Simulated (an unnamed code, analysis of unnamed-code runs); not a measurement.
# TiO2 (Pbcn), nudged elastic band: V_Ti hop (3.4 Å) (q = 0)

Aim: the barrier of one jump in TiO2 (Pbcn) at charge 0: V_Ti hop (3.4 Å). The model is a cell of 96 host atoms with 1 Ti taken out; Ti is the atom that moves.

Program: the unnamed code. Level of theory: plane-wave PAW DFT, PBEsol; nudged elastic band between two relaxed defect structures. Results are calculated unless marked as measured.

## (1) Set-up

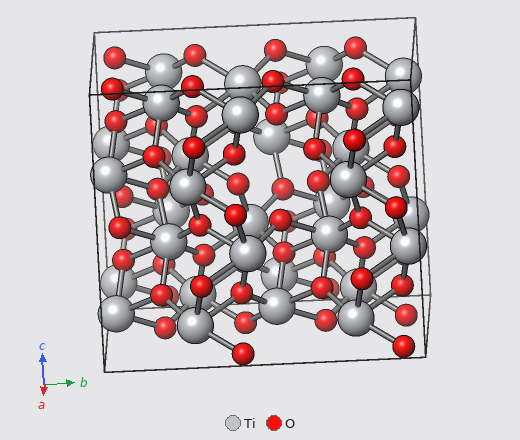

Start, viewed slightly off an axis; titanium light grey, oxygen red.

The cell holds 95 atoms: 31 Ti and 64 O. Its edges and angles: a = 9.076 Å, b = 10.990 Å, c = 9.758 Å, α = 90.0°, β = 90.0°, γ = 90.0°. It derives from TiO2 (space group Pbcn). Nearest the centre at fractional (0.375, 0.376, 0.500): O17 at 0.84 Å, Ti1 at 1.72 Å, O47 at 2.06 Å, O7 at 2.17 Å, O54 at 2.32 Å, O6 at 2.50 Å, Ti75 at 2.86 Å, Ti15 at 2.87 Å.

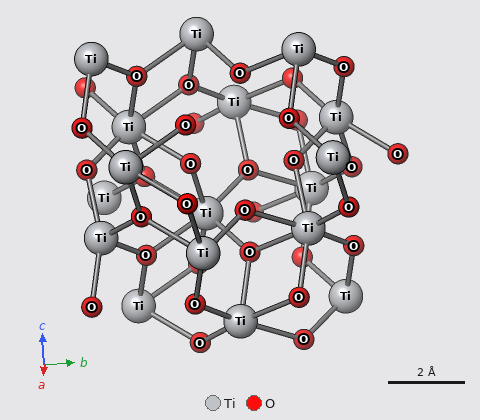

The atoms within 5 Å of the centre.

The cell's shortest repeat is 9.1 Å.

## (2) Relaxation of the start point, charge 0

A barrier is counted from a minimum, so both ends are relaxed first. Small random displacements break the symmetry of the ideal sites, so that the defect can distort if it gains by it. A width of 0.01 eV lets levels that lie close at the Fermi energy share an electron.

A first try with fixed occupations did not converge, so this run has a small smearing.

Input file q0.start_smeared/input.yaml:

```yaml
crystal:
  lattice:
    - [9.07556403, 0.0, 0.0]
    - [0.0, 10.98982655, 0.0]
    - [0.0, 0.0, 9.75788854]
  atoms:
    - { symbol: Ti, position: [0.25, 0.33756261, 0.375] }
    - { symbol: Ti, position: [0.0, 0.41243739, 0.125] }
    - { symbol: Ti, position: [0.25, 0.16243739, 0.125] }
    - { symbol: Ti, position: [0.0, 0.08756261, 0.375] }
    - { symbol: O, position: [0.36421686, 0.30910843, 0.04060294] }
    - { symbol: O, position: [0.11421686, 0.44089157, 0.45939706] }
    - { symbol: O, position: [0.38578314, 0.44089157, 0.29060294] }
    - { symbol: O, position: [0.13578314, 0.30910843, 0.20939706] }
    - { symbol: O, position: [0.36421686, 0.19089157, 0.29060294] }
[... 2 atom lines left out ...]
    - { symbol: O, position: [0.13578314, 0.19089157, 0.45939706] }
    - { symbol: Ti, position: [0.25, 0.33756261, 0.875] }
    - { symbol: Ti, position: [0.0, 0.41243739, 0.625] }
    - { symbol: Ti, position: [0.25, 0.16243739, 0.625] }
[... 1 atom line left out ...]
    - { symbol: O, position: [0.36421686, 0.30910843, 0.54060295] }
[... 1 atom line left out ...]
    - { symbol: O, position: [0.38578314, 0.44089157, 0.79060294] }
    - { symbol: O, position: [0.13578314, 0.30910843, 0.70939706] }
    - { symbol: O, position: [0.36421686, 0.19089157, 0.79060294] }
    - { symbol: O, position: [0.11421686, 0.05910843, 0.70939706] }
    - { symbol: O, position: [0.38578314, 0.05910843, 0.54060295] }
[... 4 atom lines left out ...]
    - { symbol: Ti, position: [0.0, 0.58756261, 0.375] }
[... 4 atom lines left out ...]
    - { symbol: O, position: [0.36421686, 0.69089157, 0.29060294] }
    - { symbol: O, position: [0.11421686, 0.55910843, 0.20939706] }
    - { symbol: O, position: [0.38578314, 0.55910843, 0.04060294] }
    - { symbol: O, position: [0.13578314, 0.69089157, 0.45939706] }
[... 2 atom lines left out ...]
    - { symbol: Ti, position: [0.25, 0.66243739, 0.625] }
[... 1 atom line left out ...]
    - { symbol: O, position: [0.36421686, 0.80910843, 0.54060295] }
[... 3 atom lines left out ...]
    - { symbol: O, position: [0.36421686, 0.69089157, 0.79060294] }
    - { symbol: O, position: [0.11421686, 0.55910843, 0.70939706] }
    - { symbol: O, position: [0.38578314, 0.55910843, 0.54060295] }
[... 1 atom line left out ...]
    - { symbol: Ti, position: [0.75, 0.33756261, 0.375] }
    - { symbol: Ti, position: [0.5, 0.41243739, 0.125] }
[... 1 atom line left out ...]
    - { symbol: Ti, position: [0.5, 0.08756261, 0.375] }
[... 1 atom line left out ...]
    - { symbol: O, position: [0.61421686, 0.44089157, 0.45939706] }
[... 1 atom line left out ...]
    - { symbol: O, position: [0.63578314, 0.30910843, 0.20939706] }
[... 3 atom lines left out ...]
    - { symbol: O, position: [0.63578314, 0.19089157, 0.45939706] }
[... 1 atom line left out ...]
    - { symbol: Ti, position: [0.75, 0.16243739, 0.625] }
[... 1 atom line left out ...]
    - { symbol: O, position: [0.86421686, 0.30910843, 0.54060295] }
[... 2 atom lines left out ...]
    - { symbol: O, position: [0.63578314, 0.30910843, 0.70939706] }
[... 1 atom line left out ...]
    - { symbol: O, position: [0.61421686, 0.05910843, 0.70939706] }
[... 5 atom lines left out ...]
    - { symbol: Ti, position: [0.5, 0.58756261, 0.375] }
[... 5 atom lines left out ...]
    - { symbol: O, position: [0.61421686, 0.55910843, 0.20939706] }
[... 1 atom line left out ...]
    - { symbol: O, position: [0.63578314, 0.69089157, 0.45939706] }
[... 2 atom lines left out ...]
    - { symbol: Ti, position: [0.75, 0.66243739, 0.625] }
    - { symbol: Ti, position: [0.5, 0.58756261, 0.875] }
[... 5 atom lines left out ...]
    - { symbol: O, position: [0.61421686, 0.55910843, 0.70939706] }
    - { symbol: O, position: [0.88578314, 0.55910843, 0.54060295] }
    - { symbol: O, position: [0.63578314, 0.69089157, 0.95939706] }
basis:
  ecutwfc: 420
  xc_grid: 2
hamiltonian:
  xc: pbesol
kpoints:
  mp_grid: { grid: [1, 1, 1], shift: [0.25, 0.25, 0.25] }
scf:
  occupations: { method: fermi_dirac, width: 0.01 }
  max_iter: 120
output:
  forces: true
relax:
  f_tol: 0.02
  max_steps: 70
  random_displacement: { amplitude: 0.03, seed: 1248 }
```

The run is started by

```console
dft run input.yaml --threads 32 --pin off --max-ram 84787MiB --backend cuda --events-out ev --progress --plain --runs-dir out --max-vram 78GiB
```

What it wrote:

```text
[... repeated set-up lines and file paths are left out, and long positions are rounded to six places ...]
[...]
Engine: dft, aarch64-unknown-linux-gnu
[...]
Pseudopotential: Ti, paw, valence charge 12, recommended cutoff 420 eV (normal), Ti.paw
Pseudopotential: O, paw, valence charge 6, recommended cutoff 420 eV (normal), O.paw
Functional definition: PBEsol
[...]
Crystal: 95 atoms, lattice volume = 973.241 Å³
Basis set: ecut = 420 eV, 19047 PW (Γ), exchange–correlation on 128×150×144 points (8 copies of the dense FFT grid, shifted against one another)
Bands: 473, of which v1, the nominal top of the filled ones, is band 378 counted from 1 (377 counted from 0)
[...]
k-points: 1
[...]
SCF 1 converged in 20 iterations: F = -112702.642529 eV  dr2 = 8.92e-6
[...]
relax step   1: F+E_penalty+E_count = -112702.64252853 eV  Δ(F+E_penalty+E_count) = +0.000e0 eV  max|allowed force component| = 1.837e0 eV/Å  Δτ_max = 0.0000 Å  (20 SCF iters, dr2 threshold 1.00e-5 eV [...]
[... the SCF cycles and remarks between the steps are left out from here to the last step ...]
relax step   9: F+E_penalty+E_count = -112704.75832831 eV  Δ(F+E_penalty+E_count) = -1.437e-3 eV  max|allowed force component| = 7.510e-2 eV/Å  Δτ_max = 0.0215 Å  (11 SCF iters, dr2 threshold 5.85e-6  [...]
relax step  10: F+E_penalty+E_count = -112704.75606928 eV  Δ(F+E_penalty+E_count) = +2.259e-3 eV  max|allowed force component| = 1.078e-1 eV/Å  Δτ_max = 0.0222 Å  (12 SCF iters, dr2 threshold 3.23e-6  [...]
[...]
relax step  13: F+E_penalty+E_count = -112704.76120391 eV  Δ(F+E_penalty+E_count) = -4.559e-4 eV  max|allowed force component| = 6.830e-3 eV/Å  Δτ_max = 0.0055 Å  (16 SCF iters, accepted)
[...]
```

Elapsed: 17 s, on 1 × NVIDIA GB200 with 32 threads of Arm Neoverse V2, shared host; peak memory 1.4 GiB.

Relaxation path:

```csv
step,energy less that of the first step (eV),largest force component (eV/Å)
1,0.0000,1.8366
3,-1.8573,0.5674
5,-2.0901,0.1531
7,-2.1119,0.1041
9,-2.1158,0.0751
11,-2.1182,0.0247
13,-2.1187,0.0068
```

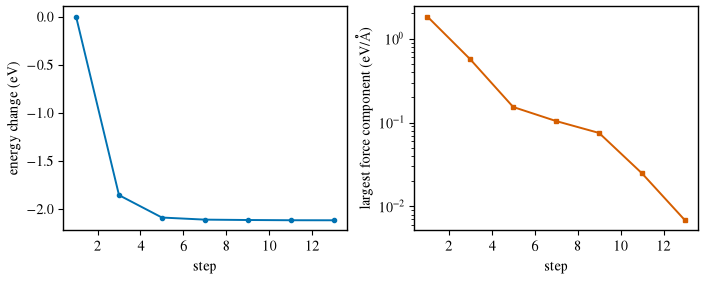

Energy and largest force along the relaxation.

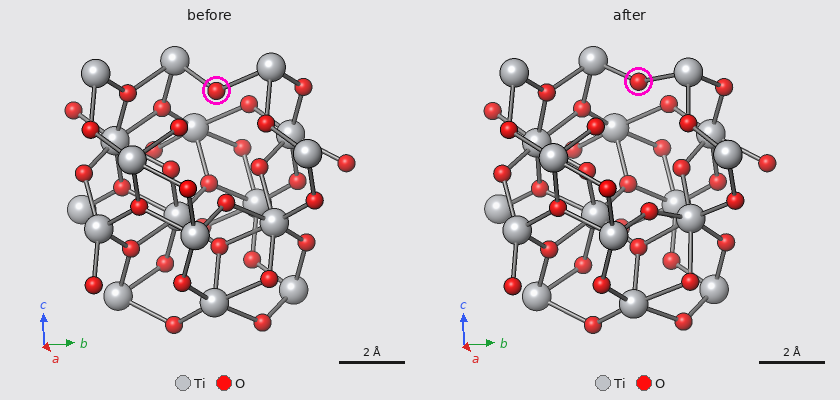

Before and after: the atoms that start within 5 Å of the centre. O19, which moves most, is ringed if it is among them.

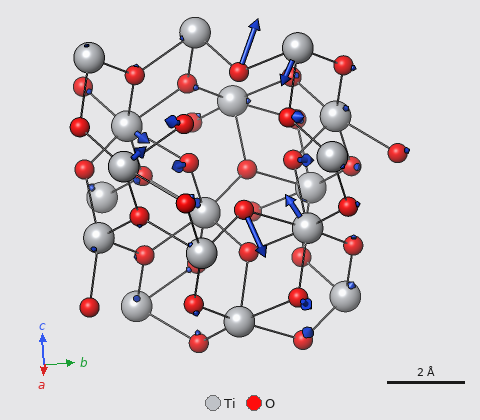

Displacements in the relaxation from the typed sites near the centre, exaggerated, the mean shift taken out; the longest in the cell stands for 0.31 Å.

The atoms that moved most (Å, from the sites as typed, ahead of the random displacement, the mean shift of all atoms taken out):

```csv
atom,dx,dy,dz,length
O19,-0.103,0.115,0.266,0.307
O54,0.099,0.103,-0.242,0.281
Ti87,0.041,-0.079,-0.157,0.181
Ti75,-0.031,-0.089,0.148,0.175
O67,0.090,-0.085,0.045,0.131
O47,-0.089,0.092,-0.029,0.131
O17,-0.090,-0.083,-0.044,0.130
Ti62,-0.071,0.090,0.059,0.129
```

Neighbours of Ti1 at the end:

```csv
atom,distance (Å)
O17,1.787
O7,1.890
O6,1.905
O8,2.046
O9,2.071
O12,2.083
Ti15,2.933
Ti3,3.126
O47,3.178
```

Numbers from this step:

```yaml
free_energy: -112704.7612 eV
smearing_term_ts: 0.02005 eV
r_m_s_move_of_the_farther_half_of_the_atoms: 0.03334 Å
largest_move_from_the_ideal_geometry_of_this_structure_a_common_shift_of_the_far_atoms_taken_out: 0.3114 Å
```

The relaxation gained 2.119 eV and ended with a largest force component of 0.0068 eV/Å.

## (3) Relaxation of the end point, charge 0

The end point is relaxed in the same cell and settings, so that the two energies compare. Atoms more than 3.2 Å from the middle of the hop start where the first relaxation left them, the nearer ones on or close to their ideal places, with small random displacements.

Input file q0.end/input.yaml:

```yaml
crystal:
  lattice:
    - [9.07556403, 0.0, 0.0]
    - [0.0, 10.98982655, 0.0]
    - [0.0, 0.0, 9.75788854]
  atoms:
    - { symbol: Ti, position: [0.5, 0.413505, 0.625] }
    - { symbol: Ti, position: [0.00023096, 0.40998781, 0.12593753] }
[... 3 atom lines left out ...]
    - { symbol: O, position: [0.11421686, 0.44089157, 0.45939706] }
    - { symbol: O, position: [0.38578314, 0.44089157, 0.29060294] }
[... 1 atom line left out ...]
    - { symbol: O, position: [0.36421686, 0.19089157, 0.29060294] }
[... 2 atom lines left out ...]
    - { symbol: O, position: [0.13578314, 0.19089157, 0.45939706] }
[... 2 atom lines left out ...]
    - { symbol: Ti, position: [0.25, 0.16243739, 0.625] }
[... 1 atom line left out ...]
    - { symbol: O, position: [0.36421686, 0.30910843, 0.54060295] }
[... 1 atom line left out ...]
    - { symbol: O, position: [0.38578314, 0.44089157, 0.79060294] }
    - { symbol: O, position: [0.13578314, 0.30910843, 0.70939706] }
[... 26 atom lines left out ...]
    - { symbol: O, position: [0.38578314, 0.55910843, 0.54060295] }
[... 6 atom lines left out ...]
    - { symbol: O, position: [0.61421686, 0.44089157, 0.45939706] }
[... 20 atom lines left out ...]
    - { symbol: Ti, position: [0.5, 0.58756261, 0.375] }
[... 19 atom lines left out ...]
    - { symbol: O, position: [0.63687297, 0.69256017, 0.95742775] }
basis:
  ecutwfc: 420
  xc_grid: 2
hamiltonian:
  xc: pbesol
kpoints:
  mp_grid: { grid: [1, 1, 1], shift: [0.25, 0.25, 0.25] }
scf:
  occupations: { method: fermi_dirac, width: 0.01 }
  max_iter: 120
output:
  forces: true
relax:
  f_tol: 0.02
  max_steps: 70
  random_displacement: { amplitude: 0.01, seed: 1248 }
```

What it wrote:

```text
[...]
Crystal: 95 atoms, lattice volume = 973.241 Å³
Basis set: ecut = 420 eV, 19047 PW (Γ), exchange–correlation on 128×150×144 points (8 copies of the dense FFT grid, shifted against one another)
Bands: 473, of which v1, the nominal top of the filled ones, is band 378 counted from 1 (377 counted from 0)
[...]
k-points: 1
[...]
SCF 1 converged in 21 iterations: F = -112701.917059 eV  dr2 = 7.34e-6
[...]
relax step   1: F+E_penalty+E_count = -112701.91705919 eV  Δ(F+E_penalty+E_count) = +0.000e0 eV  max|allowed force component| = 2.917e0 eV/Å  Δτ_max = 0.0000 Å  (21 SCF iters, dr2 threshold 1.00e-5 eV [...]
[...]
relax step   9: F+E_penalty+E_count = -112704.78546654 eV  Δ(F+E_penalty+E_count) = -1.838e-3 eV  max|allowed force component| = 3.373e-2 eV/Å  Δτ_max = 0.0090 Å  (8 SCF iters, dr2 threshold 1.63e-6 e [...]
[...]
relax step  11: F+E_penalty+E_count = -112704.78650267 eV  Δ(F+E_penalty+E_count) = -3.601e-4 eV  max|allowed force component| = 1.322e-2 eV/Å  Δτ_max = 0.0046 Å  (8 SCF iters, accepted)
[...]
```

Wall time 11 s (1 × NVIDIA GB200 with 32 threads); peak memory 1.3 GiB; 38 s of CPU time.

The steps of the relaxation:

```csv
step,energy less that of the first step (eV),largest force component (eV/Å)
1,0.0000,2.9166
3,-2.5531,0.8599
5,-2.8187,0.3543
7,-2.8625,0.0621
9,-2.8684,0.0337
11,-2.8694,0.0132
```

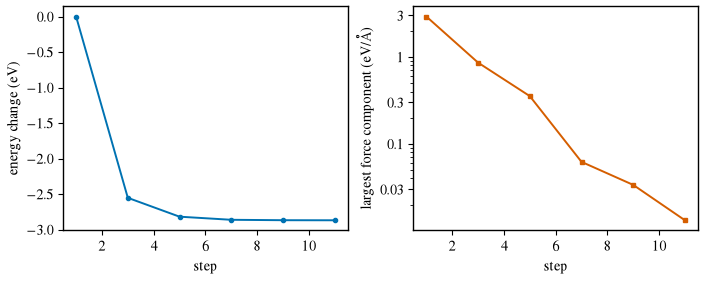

Energy and largest force along the relaxation.

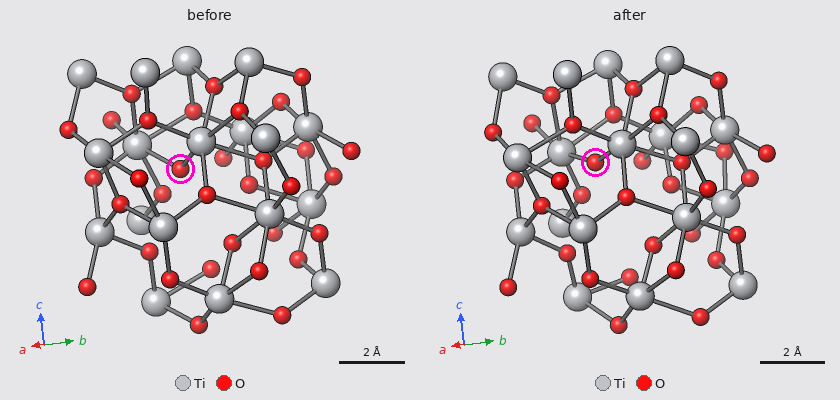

Before and after: the atoms that start within 5 Å of the centre. O17, which moves most, is ringed if it is among them.

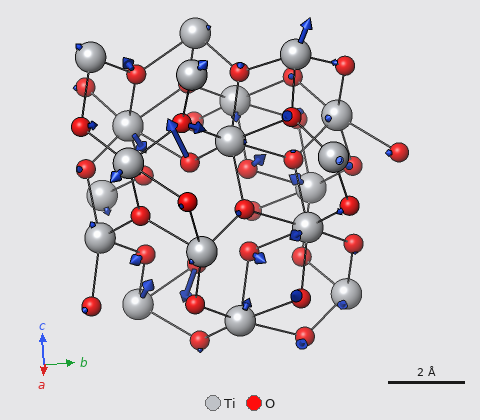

Displacements in the relaxation from the typed sites near the centre, exaggerated; the longest in the cell stands for 0.33 Å.

The atoms that moved most (Å, from the sites as typed, ahead of the random displacement):

```csv
atom,dx,dy,dz,length
O17,0.103,-0.111,0.294,0.331
O8,-0.106,-0.094,-0.250,0.288
Ti87,0.003,0.078,0.176,0.193
Ti3,0.100,0.075,0.142,0.189
Ti15,-0.063,0.075,-0.148,0.177
Ti28,0.070,-0.087,0.076,0.135
O67,-0.043,0.116,-0.053,0.135
O24,0.092,-0.013,-0.097,0.135
```

Neighbours of Ti1 at the end:

```csv
atom,distance (Å)
O17,1.787
O67,1.896
O54,1.940
O19,1.959
O47,2.046
O93,2.101
Ti75,3.087
Ti87,3.108
```

This step gave:

```yaml
free_energy: -112704.7865 eV
smearing_term_ts: 0.007539 eV
r_m_s_move_of_the_farther_half_of_the_atoms: 0.03772 Å
largest_move_from_the_ideal_geometry_of_this_structure_a_common_shift_of_the_far_atoms_taken_out: 0.3344 Å
```

The relaxation gained 2.869 eV and ended with a largest force component of 0.013 eV/Å. The end lies 0.025 eV below the start.

(Part 1 of 3 ends here.)

[Logs are printed without paths, hosts, clocks, repeated set-up lines and the standing remarks that a program may print on its own settings, such as how far it seeks lower states.]

[Hosts, paths, dates, database ids (printed as entryN), source tags and the programs' standing remarks are cut or masked in the printed files.]
